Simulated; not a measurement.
# TaSi₂: reflectivity from infrared to ultraviolet

TaSi₂, hexagonal, space group P6₂22 (No. 180); a = 4.780 Å and c = 6.564 Å. The run used PBE, for independent particles, on a mesh of 6 × 6 × 3 k-points. The carriers enter as a Drude term with a damping of 0.03 eV, which is set by hand. The field points along the optic axis.

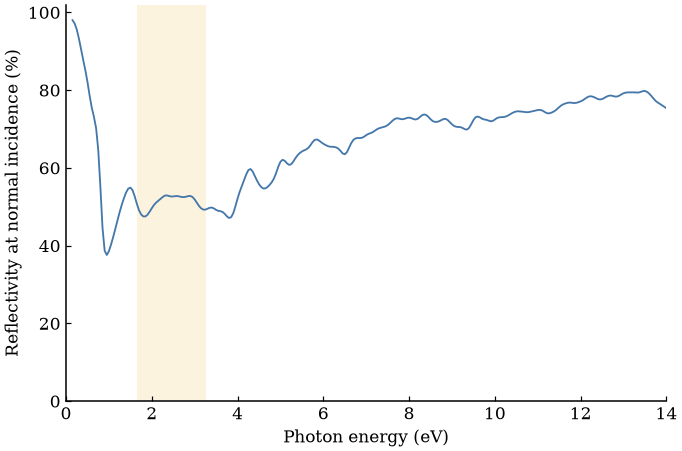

At 0.5 eV the metal reflects 82 % of the light. Within the visible range (shaded) the value runs between 48 and 53 %. The carriers alone would have a plasma energy of 4.0 eV; transitions between bands shape the curve as well.

The mesh is coarse for a metal, so the part at low energy may not be settled. Local fields are left out. Spin–orbit coupling, sizeable for Ta, isn't included.

Unless a measurement is named, the values are calculated.

Measured cost: 3.7 min on 4 threads of AMD EPYC 7R43 (Zen 3), shared host (SCF and optical response, PBE, TaSi2, 9 atoms, k-mesh 6×6×4, cutoff 420 eV, dense mesh 6×6×3).
